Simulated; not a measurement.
**A point defect in C: densities and their changes**

Supercell: a = 7.57 Å, b = 7.57 Å, c = 7.57 Å, α = 60.00°, β = 60.00°, γ = 60.00°.

The calculation used DFT PBE, scalar-relativistic, plane waves, PAW.

Core electrons are frozen (PAW), so the maps are meaningful between the atoms, not at the nuclei.

## 1. The defect

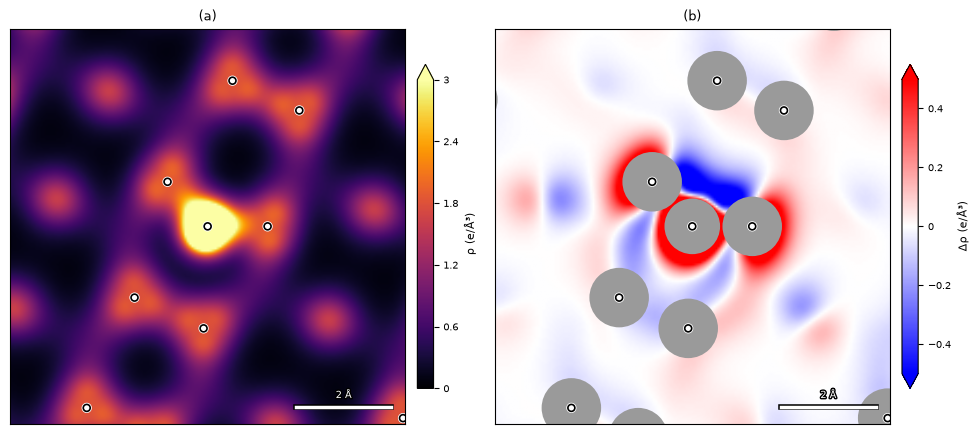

A point defect in C, in a 54-site supercell (relaxed): (a) valence pseudo-density and (b) its difference from the perfect crystal, on a plane through the defect site (centre) and two of its neighbours; periodic copies of the defect may show near the edges. Circles mark nuclei; grey discs cover the cores in (b).

Host space group Fd-3m; k mesh 2×2×2, Gaussian smearing of 0.05 eV; spin-polarised. Periodic copies of the defect are only 7.6 Å apart, so its states may overlap. The defect started at one place with small seeded moments; other sites and spin states weren't tried.

Q: Which defect is it: a carbon vacancy, interstitial H or interstitial O?

A: Interstitial O: the cell holds an extra atom off the host sites. Counted by group (filled d shells left out), the cell holds 6 valence electrons more than the perfect one, and no moment.

## 2. States near the Fermi level

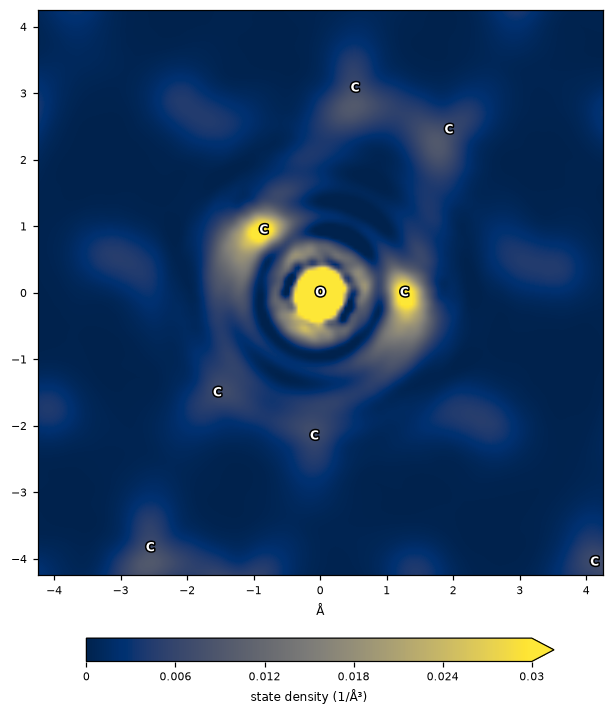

Interstitial O in C (54-site supercell, relaxed). Density of the Kohn–Sham states between −2.59 and −1.98 eV from the Fermi level (set midway between the highest filled and lowest empty level), scaled to one electron: a map on a plane through the defect site (centre) and two of its neighbours; periodic copies of the defect may show near the edges.

Q: Describe this state.

A: The summed density of these states is partly localised: about 55 % of it stands above the even share that like atoms far from the site hold, and about 35 % lies on the three atoms within 1.5 Å of the site, out of 55. The largest shares are on the O atom at the site (25 %). Shares are sums over atomic cells sized by the Bader volumes. Projected on a minimal set of atomic orbitals, a measure other than the cells, its character is C 2p (70 %) and O 2p (30 %). The window holds 2.5 one-electron states a cell. The perfect supercell's gap on this k mesh is 4.2 eV (semilocal functionals narrow gaps, and a coarse mesh can miss the band edges).

## 3. Changing the charge

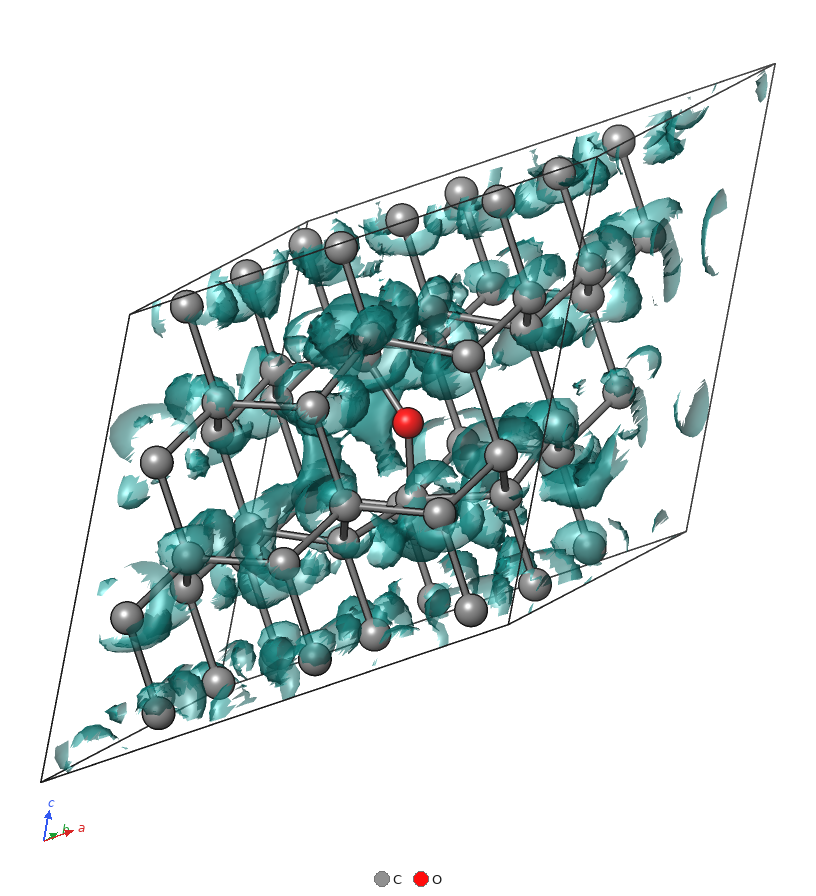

Interstitial O in C (54-site supercell, charge −1 at the neutral defect's positions). Change of density from the neutral defect, for each electron added, positive where density is gained: teal surfaces at +0.005, none at −0.005 1/Å³, in the supercell (defect at the centre) seen slightly off an axis (the regions close to the nuclei are left out). Cores are masked to 0.6 Å (C) and 0.6 Å (O).

Host space group Fd-3m; k mesh 2×2×2, Gaussian smearing of 0.05 eV; spin-polarised; the charge is compensated by a uniform background, with no correction for the cell's size. The O atom has relaxed 1.1 Å away from where it was put; distances are from its end position. Periodic copies of the defect are only 7.6 Å apart, so its states may overlap. The defect started at one place with small seeded moments; other sites and spin states weren't tried.

Q: Where does the charge come from or go?

A: The map is the change of the whole density, so it holds the host's screening as well as the carrier: under 10 % of it stands above the even share that like atoms far from the site hold, and under 10 % lies on the three atoms within 1.5 Å of the site, out of 55. Shares are sums over atomic cells sized by the Bader volumes. Neither charge state keeps a moment in this calculation; in the one with an odd electron count both spins share partly filled bands, which isn't shown to be the ground state. The charged cell has no gap at its Fermi level and the moment changes by less than the charge: the charge is exchanged largely with partly filled bands or levels, so in this small cell it isn't a clean charge state of the defect, whatever the isolated defect does.

Run times: 2.6 min (neutral defect), 1.3 s (perfect supercell), 8.7 s (state densities) and 2.6 min (charged defect), on 4 threads of Intel(R) Xeon(R) Platinum 8488C (Sapphire Rapids) (shared host).
